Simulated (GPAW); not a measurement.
# Cost against accuracy in the optics of Te

Aim: to see which settings the spectrum of Te depends on, and what each costs. The cell comes from an older database entry, whose edges can differ from later determinations, mostly by under a per cent.

Calculated with GPAW 26.7.0; DFT, PBE, plane-wave PAW (GPAW data sets), scalar-relativistic, RPA, optical limit.

The database entry behind the starting cell differs from later determinations by our own check (inner coordinate of an old entry), so it need not match the best structure at ambient conditions.

**1. The starting structure**

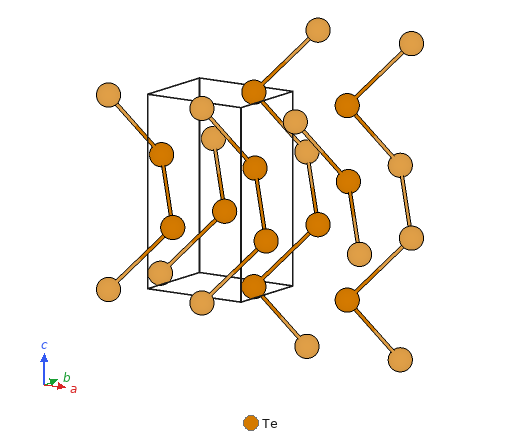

Start, viewed slightly off an axis; tellurium orange. 2×1×1 cells are drawn. Some periodic images of atoms are drawn too.

**2. Ground state**

The self-consistent density comes first; it also tells whether there is a gap, which decides the occupations and the need for a Drude term.

This step: DFT, PBE, plane-wave PAW (GPAW data sets), scalar-relativistic, ground state (GPAW 26.7.0).

gs.py

```python
from ase import Atoms
from ase.dft.bandgap import bandgap
from gpaw import GPAW, PW, FermiDirac

atoms = Atoms(['Te', 'Te', 'Te'],
              cell=[[4.454000000026, 0.000000000000, 0.000000000000],
                    [-2.227000000013, 3.857277148478, 0.000000000000],
                    [0.000000000000, 0.000000000000, 5.924000000000]],
              scaled_positions=[[0.731000000000, 0.731000000000, 0.000000000000],
                                [0.000000000000, 0.269000000000, 0.666666666667],
                                [0.269000000000, 0.000000000000, 0.333333333333]],
              pbc=[True, True, True])
atoms.calc = GPAW(mode=PW(500), xc='PBE', kpts={'size': (6, 6, 4), 'gamma': True},
                  occupations=FermiDirac(0.05), maxiter=150, txt='gs.txt')
print('energy (eV)', atoms.get_potential_energy())
print('Fermi level (eV)', atoms.calc.get_fermi_level())
print('valence electrons', atoms.calc.get_number_of_electrons())
print('gap (eV)', bandgap(atoms.calc, output=None)[0])
print('direct gap (eV)', bandgap(atoms.calc, direct=True, output=None)[0])
atoms.calc.write('gs.gpw')
```

The run is started by

```sh
OMP_NUM_THREADS=1 python gs.py
```

Numbers of over 12 decimals in the logs are rounded to 6 here.

The log of the run:

```text
__  _  _
 | _ |_)|_||  |
 |__||  | ||/\| - 26.7.0

Versions:
  Python: 3.12.14
  ASE:    3.29.0
  Numpy:  2.5.5
  Scipy:  1.18.1
  Libxc:  7.0.0

Input parameters:
  mode=PW(ecut=500.0),
  kpts=MonkhorstPack(size=(6, 6, 4), gamma=True),
  maxiter=150,
  occupations=Occupations(name='fermi-dirac', width=0.05, fixmagmom=False),
  xc=XC(name='PBE')

Diagonalizing LCAO Hamiltonian
Converting LCAO to pw mode

        Te

[...]
|          1 |        -4.571 |     2.000 |
|          2 |        -4.571 |     2.000 |
[...]
|         10 |         6.732 |     0.000 |
|         11 |         7.330 |     0.000 |

Gap: 0.170 eV
Transition (v -> c):
  (s=0, k=32, n=8, [0.33, 0.33, 0.50]) -> (s=0, k=32, n=9, [0.33, 0.33, 0.50])
No difference between direct/indirect transitions

--- standard output ---
energy (eV) -9.602798
Fermi level (eV) 5.833693
valence electrons 18.0
gap (eV) 0.169604
direct gap (eV) 0.169604
[key lines of the parts left out:]
Converged in 8 steps
Free energy:      -9.603661
dipole moment: (-9.519989, -16.489105, -25.323979)  # |e|*Ang
```

Wall time 22 s (1 thread of Arm Neoverse V1, shared host); peak memory 0.18 GiB.

Read-outs, printed or worked out from the files:

```
energy                 : -9.603 eV
Fermi energy           : 5.834 eV
gap on the k-mesh      : 0.1696 eV
direct gap on the mesh : 0.1696 eV
electrons              : 18
```

There is a gap, 0.17 eV on this mesh (points off the mesh can give less), so no carriers' term is needed.

**3. Bands for the response**

The response needs many more empty bands than the density does.

This step: DFT, PBE, plane-wave PAW (GPAW data sets), scalar-relativistic, bands at fixed density (GPAW 26.7.0).

nscf.py

```python
from ase.dft.bandgap import bandgap
from gpaw import GPAW, FermiDirac

calc = GPAW('gs.gpw').fixed_density(kpts={'size': (12, 12, 7), 'gamma': True}, nbands=63, convergence={'bands': 57},
                                    occupations=FermiDirac(0.001), txt='nscf.txt')
print('gap (eV)', bandgap(calc, output=None)[0])
print('direct gap (eV)', bandgap(calc, direct=True, output=None)[0])
print('top band over the Fermi level (eV)', min(calc.get_eigenvalues(kpt=k)[56] for k in range(len(calc.get_ibz_k_points()))) - calc.get_fermi_level())
calc.write('full.gpw', mode='all')
```

The run is started by

```sh
OMP_NUM_THREADS=1 python nscf.py
```

The log of the run:

```text
Diagonalizing LCAO Hamiltonian
Converting LCAO to pw mode
convergence criteria:
- Maximum integral of absolute [eigenst]ate change: 4e-08 eV^2 / valence electron
maximum number of iterations: 150

SCF iterations
|iter     |      energy | eigst |  dens |
|iter:   1||             | +3.92 |       |
|iter:   2||             | +2.66 |       |
|iter:   3||             | +1.66 |       |
[...]
|iter:  15||             | -7.04 |       |
|iter:  16||             | -7.31 |       |
|iter:  17||             | -7.54c|       |
SCF steps: 17
  __  _  _
 | _ |_)|_||  |
 |__||  | ||/\| - 26.7.0

Versions:
  Python: 3.12.14
  ASE:    3.29.0
  Numpy:  2.5.5
  Scipy:  1.18.1
  Libxc:  7.0.0

Input parameters:
  mode=PW(ecut=500.0),
  convergence={'bands': 57},
  gpts=array([24, 24, 32]),
  kpts=MonkhorstPack(size=(12, 12, 7), gamma=True),
  maxiter=150,
  nbands=63,
  occupations=Occupations(name='fermi-dirac', width=0.001, fixmagmom=False),
  parallel={},
  xc=XC(name='PBE')

--- standard output ---
gap (eV) 0.495653
direct gap (eV) 0.502729
top band over the Fermi level (eV) 27.667341
```

Run time: 22 min. Hardware: 1 thread; peak memory 1 GiB.

Read-outs, printed or worked out from the files:

| Property | Result |
| --- | --- |
| gap on the k-mesh | 0.4957 eV |
| direct gap on the mesh | 0.5027 eV |

**4. Dielectric function, RPA**

Local fields let the induced charge screen the field inside the cell, which as a rule lowers ε, most along directions where the density is uneven.

This step: DFT, PBE, plane-wave PAW (GPAW data sets), scalar-relativistic, RPA, optical limit (GPAW 26.7.0).

df.py

```python
from gpaw.response.df import DielectricFunction

df = DielectricFunction('full.gpw', frequencies={'type': 'nonlinear', 'domega0': 0.03, 'omega2': 8},
                        ecut=80,
                        eta=0.15,
                        nbands=57,
                        txt='df.txt')
for direction in ['x', 'z']:
    df.get_dielectric_function(xc='RPA', direction=direction, filename=f'df_{direction}.csv')
```

The run is started by

```sh
OMP_NUM_THREADS=1 python df.py
```

The log of the run:

```text
Using integrator: PointIntegrator
NonLinearFrequencyDescriptor(from 0.000 to 43.235 eV, 446 points)
Nonperiodic BCs:  [False False False]
Using integrator: PointIntegrator
NonLinearFrequencyDescriptor(from 0.000 to 43.235 eV, 446 points)
Nonperiodic BCs:  [False False False]

Calculating chi0 body with:
    Ground state adapter containing:
    Number of spins: 1
    Number of kpoints: 1008
    Number of irreducible kpoints: 277
    Number of completely occupied states: 9
    Number of partially occupied states: 9

    Linear response parametrization:
    q_c: [0.0, 0.0, 0.0]
[...]
Calculating chi0 optical extensions with:
    Ground state adapter containing:
    Number of spins: 1
    Number of kpoints: 1008
    Number of irreducible kpoints: 277
    Number of completely occupied states: 9
    Number of partially occupied states: 9

    Linear response parametrization:
    Number of frequency points: 446
    Planewave cutoff: 80.0
    Number of bands: 57
    Number of planewaves: 183
    Broadening (eta): 0.15
Integrating chi0 head and wings.

Symmetries of q_c:
    Direct symmetries (Uq -> q): 2
    Indirect symmetries (TUq -> q): 2
In total 4 allowed symmetries.

277 groups of equivalent kpoints. 72.519841% reduction.

Integral kind: spectral function wings
```

Run time: 2 min. Hardware: 1 thread; peak memory 0.91 GiB.

Read-outs, printed or worked out from the files:

```
electronic dielectric constant ε∞, mean over x, y and z (by symmetry where fewer were run) : 43.09
```

Sum at mesh points, not converged in k; values under the direct gap are tails of Lorentzian lines. Im ε against photon energy; read off at these points:

```
photon energy (eV)  E ∥ x  E ∥ z
               0.0      0      0
               1.0   18.6   57.0
               1.5   41.9   70.5
               1.7   51.1   62.1
               2.0   33.8   41.7
               3.0   7.75   9.13
               4.0   2.95   4.43
               5.0   2.20   3.43
               6.0   2.24   3.06
               7.0   4.28   3.29
               8.0   4.33   2.47
               9.0   2.95   1.88
              10.0   2.01   1.35
              11.0   1.34  0.972
              12.0   1.01  0.748
              13.0  0.780  0.557
              14.0  0.703  0.530
              15.0  0.870  0.639
              16.0  0.737  0.675
              17.0  0.571  0.473
              18.0  0.441  0.357
              19.0  0.322  0.271
```

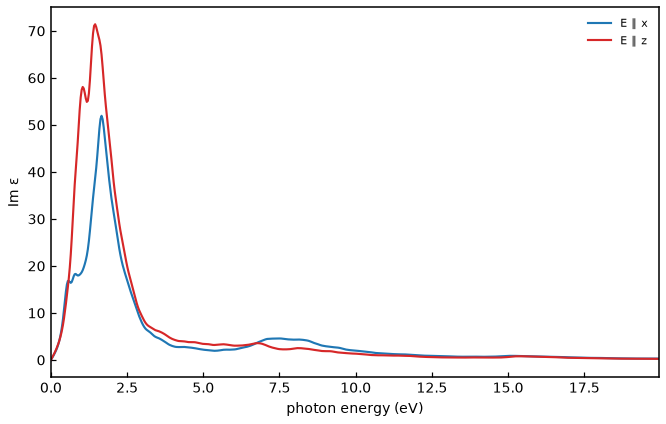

Im ε, plotted against photon energy.

The Im ε (E ∥ x) has its highest peak at 1.66 eV. 

**5. Another setting tried**

In this try the input is made faulty on purpose, to show what that does.

Changes to df.py since step 4:

```diff
@@ -5,5 +5,5 @@
                         eta=0.15,
-                        nbands=57,
+                        nbands=10,
                         txt='df.txt')
-for direction in ['x', 'z']:
+for direction in ['x']:
     df.get_dielectric_function(xc='RPA', direction=direction, filename=f'df_{direction}.csv')
```

The run is started by

```sh
OMP_NUM_THREADS=1 python df.py
```

The log of the run:

```text
Using integrator: PointIntegrator
NonLinearFrequencyDescriptor(from 0.000 to 16.541 eV, 298 points)
Nonperiodic BCs:  [False False False]
Using integrator: PointIntegrator
NonLinearFrequencyDescriptor(from 0.000 to 16.541 eV, 298 points)
Nonperiodic BCs:  [False False False]

Calculating chi0 body with:
    Ground state adapter containing:
    Number of spins: 1
    Number of kpoints: 1008
    Number of irreducible kpoints: 277
    Number of completely occupied states: 9
    Number of partially occupied states: 9

    Linear response parametrization:
    q_c: [0.0, 0.0, 0.0]
    Number of frequency points: 298
    Planewave cutoff: 80.0
    Number of bands: 10
    Number of planewaves: 183
    Broadening (eta): 0.15

Integrating chi0 body.

Symmetries of q_c:
    Direct symmetries (Uq -> q): 2
    Indirect symmetries (TUq -> q): 2
In total 4 allowed symmetries.

277 groups of equivalent kpoints. 72.519841% reduction.

Integral kind: spectral function

Calculating chi0 optical extensions with:
    Ground state adapter containing:
    Number of spins: 1
    Number of kpoints: 1008
    Number of irreducible kpoints: 277
    Number of completely occupied states: 9
    Number of partially occupied states: 9

    Linear response parametrization:
    Number of frequency points: 298
    Planewave cutoff: 80.0
    Number of bands: 10
    Number of planewaves: 183
    Broadening (eta): 0.15
Integrating chi0 head and wings.

Symmetries of q_c:
    Direct symmetries (Uq -> q): 2
    Indirect symmetries (TUq -> q): 2
In total 4 allowed symmetries.

277 groups of equivalent kpoints. 72.519841% reduction.

Integral kind: spectral function wings
```

Wall time 20 s (1 thread); peak memory 0.68 GiB.

The run finished. A setting was moved off its sound value on purpose, so it serves as a test and not as the result.

The fault put into the input: too few bands in the response.

The cure is to go back to the base run's input.

ε∞ along x goes from 37.0 to 29.0, at about the same cost with the bands' step included (this step alone took 20 s, against 2 min).

The runs together. The Im ε by photon energy; read off at these points:

| photon energy (eV) | sound run | this run |
| --- | --- | --- |
| 0.0 | 0 | 0 |
| 1.0 | 18.6 | 16.9 |
| 1.7 | 51.1 | 42.3 |
| 2.0 | 33.8 | 24.3 |
| 3.0 | 7.75 | 2.67 |
| 4.0 | 2.95 | 1.10 |
| 5.0 | 2.20 | 0.793 |
| 6.0 | 2.24 | 0.415 |
| 7.0 | 4.28 | 0.336 |
| 8.0 | 4.33 | 0.0566 |
| 9.0 | 2.95 | 0.0380 |
| 10.0 | 2.01 | 0.0370 |
| 11.0 | 1.34 | 0.0526 |
| 12.0 | 1.01 | 0.0532 |
| 13.0 | 0.780 | 0.0648 |
| 14.0 | 0.703 | 0.132 |
| 15.0 | 0.870 | 0.0342 |
| 16.0 | 0.737 | 0.00832 |
| 17.0 | 0.571 | - |
| 18.0 | 0.441 | - |
| 19.0 | 0.322 | - |

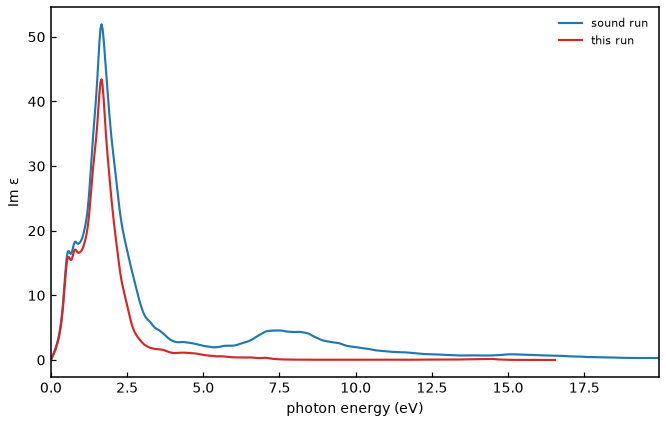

Im ε against photon energy.

**6. Fewer bands**

Transitions reach only as high as the empty bands summed, and the bands left out also lower the static response.

Changes to df.py since step 5:

```diff
@@ -5,3 +5,3 @@
                         eta=0.15,
-                        nbands=10,
+                        nbands=25,
                         txt='df.txt')
```

The run is started by

```sh
OMP_NUM_THREADS=1 python df.py
```

The log of the run:

```text
Using integrator: PointIntegrator
NonLinearFrequencyDescriptor(from 0.000 to 29.107 eV, 388 points)
Nonperiodic BCs:  [False False False]
Using integrator: PointIntegrator
NonLinearFrequencyDescriptor(from 0.000 to 29.107 eV, 388 points)
Nonperiodic BCs:  [False False False]

Calculating chi0 body with:
    Ground state adapter containing:
    Number of spins: 1
    Number of kpoints: 1008
    Number of irreducible kpoints: 277
    Number of completely occupied states: 9
    Number of partially occupied states: 9

    Linear response parametrization:
    q_c: [0.0, 0.0, 0.0]
[...]
Calculating chi0 optical extensions with:
    Ground state adapter containing:
    Number of spins: 1
    Number of kpoints: 1008
    Number of irreducible kpoints: 277
    Number of completely occupied states: 9
    Number of partially occupied states: 9

    Linear response parametrization:
    Number of frequency points: 388
    Planewave cutoff: 80.0
    Number of bands: 25
    Number of planewaves: 183
    Broadening (eta): 0.15
Integrating chi0 head and wings.

Symmetries of q_c:
    Direct symmetries (Uq -> q): 2
    Indirect symmetries (TUq -> q): 2
In total 4 allowed symmetries.

277 groups of equivalent kpoints. 72.519841% reduction.

Integral kind: spectral function wings
```

Wall time 56 s (1 thread); peak memory 0.82 GiB.

This step gave:

```
electronic dielectric constant ε∞ along x : 36.74
```

The runs together. The Im ε by photon energy; read off at these points:

```
photon energy (eV)  base run  fewer bands
               0.0         0            0
               1.0      18.6         18.4
               1.7      51.1         50.8
               2.0      33.8         33.7
               3.0      7.75         7.76
               4.0      2.95         2.93
               5.0      2.20         2.17
               6.0      2.24         2.19
               7.0      4.28         4.14
               8.0      4.33         4.21
               9.0      2.95         3.08
              10.0      2.01         2.12
              11.0      1.34            -
              12.0      1.01            -
              13.0     0.780            -
              14.0     0.703            -
              15.0     0.870            -
              16.0     0.737            -
              17.0     0.571            -
              18.0     0.441            -
              19.0     0.322            -
```

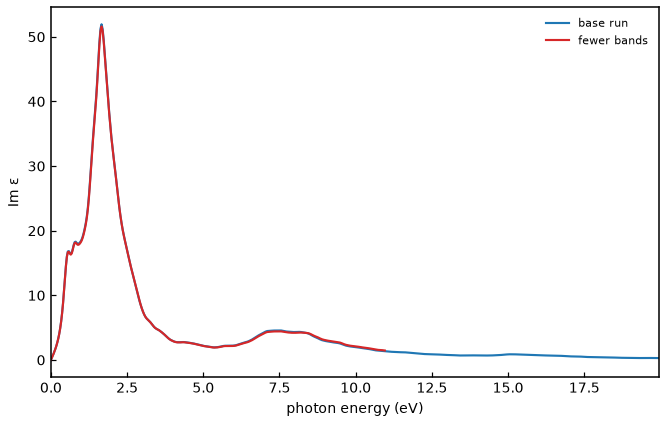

Im ε, plotted against photon energy.

ε∞ along x goes from 37.0 to 36.7, at about the same cost with the bands' step included (this step alone took 56 s, against 2 min). The two runs hold different numbers of directions, so their times don't compare closely.

**7. Local-field cutoff, 100 eV**

The size of the dielectric matrix is changed.

df.py

```python
from gpaw.response.df import DielectricFunction

df = DielectricFunction('full.gpw', frequencies={'type': 'nonlinear', 'domega0': 0.03, 'omega2': 8},
                        ecut=100,
                        eta=0.15,
                        nbands=57,
                        txt='df.txt')
for direction in ['z']:
    df.get_dielectric_function(xc='RPA', direction=direction, filename=f'df_{direction}.csv')
```

The run is started by

```sh
OMP_NUM_THREADS=1 python df.py
```

The log of the run:

```text
Using integrator: PointIntegrator
NonLinearFrequencyDescriptor(from 0.000 to 43.235 eV, 446 points)
Nonperiodic BCs:  [False False False]
Using integrator: PointIntegrator
NonLinearFrequencyDescriptor(from 0.000 to 43.235 eV, 446 points)
Nonperiodic BCs:  [False False False]

Calculating chi0 body with:
    Ground state adapter containing:
    Number of spins: 1
    Number of kpoints: 1008
    Number of irreducible kpoints: 277
    Number of completely occupied states: 9
    Number of partially occupied states: 9

    Linear response parametrization:
    q_c: [0.0, 0.0, 0.0]
[...]
Calculating chi0 optical extensions with:
    Ground state adapter containing:
    Number of spins: 1
    Number of kpoints: 1008
    Number of irreducible kpoints: 277
    Number of completely occupied states: 9
    Number of partially occupied states: 9

    Linear response parametrization:
    Number of frequency points: 446
    Planewave cutoff: 100.0
    Number of bands: 57
    Number of planewaves: 237
    Broadening (eta): 0.15
Integrating chi0 head and wings.

Symmetries of q_c:
    Direct symmetries (Uq -> q): 2
    Indirect symmetries (TUq -> q): 2
In total 4 allowed symmetries.

277 groups of equivalent kpoints. 72.519841% reduction.

Integral kind: spectral function wings
```

Elapsed: 2.2 min, on 1 thread; peak memory 1.4 GiB.

Read-outs, printed or worked out from the files:

| Item | Value |
| --- | --- |
| electronic dielectric constant ε∞ along z | 55.28 |

The runs together. Table of Im ε by photon energy; read off at these points:

```csv
photon energy (eV),base run,"local-field cutoff, 100 eV"
0.0,0,0
1.0,57.0,57.0
1.5,70.5,70.4
2.0,41.7,41.7
3.0,9.13,9.13
4.0,4.43,4.43
5.0,3.43,3.43
6.0,3.06,3.06
7.0,3.29,3.29
8.0,2.47,2.47
9.0,1.88,1.88
10.0,1.35,1.35
11.0,0.972,0.971
12.0,0.748,0.748
13.0,0.557,0.556
14.0,0.530,0.530
15.0,0.639,0.639
16.0,0.675,0.675
17.0,0.473,0.473
18.0,0.357,0.357
19.0,0.271,0.271
```

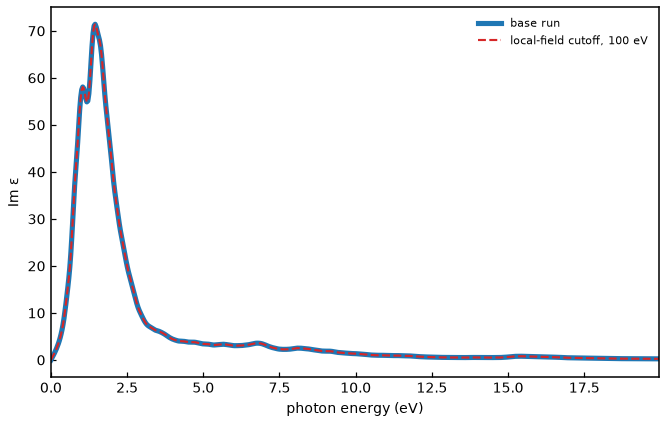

Im ε, plotted against photon energy.

ε∞ along z stays at 55.3, at about the same cost with the bands' step included (this step alone took 2.2 min, against 2 min). The two runs hold different numbers of directions, so their times don't compare closely.

**8. What came out**

| Quantity | Value |
| --- | --- |
| electronic dielectric constant ε∞, mean over x, y and z (by symmetry where fewer were run) (RPA) | 43.1 |

What this shows: ε∞ changes by under 1 % in “fewer bands, E ∥ x” and “local-field cutoff, 100 eV, E ∥ z”. On the mesh the gap is 0.50 eV and the least direct gap 0.50 eV. Excitons and phonon-assisted transitions are missing; PBE gaps are as a rule too small, which pulls the onset down and ε∞ up. Spin-orbit coupling is left out although heavy atoms are present. The gap is small and seen on the mesh alone; bands may touch between the points, and no carriers' term was added. In the base run the sum runs over mesh points 0.15 Å⁻¹ apart with no interpolation, so peaks are partly noise of the mesh; over so small a direct gap single mesh points weigh heavily, so ε∞, n and their changes from run to run can be far off.

[Machine, clock and banner lines and Python warnings are left out of the logs.]

[Logs are printed without paths, hosts, clocks, repeated set-up lines and the standing remarks that a program may print on its own settings, such as how far it seeks lower states.]

[Hosts, paths, dates, database ids (printed as entryN), source tags and the programs' standing remarks are cut or masked in the printed files.]
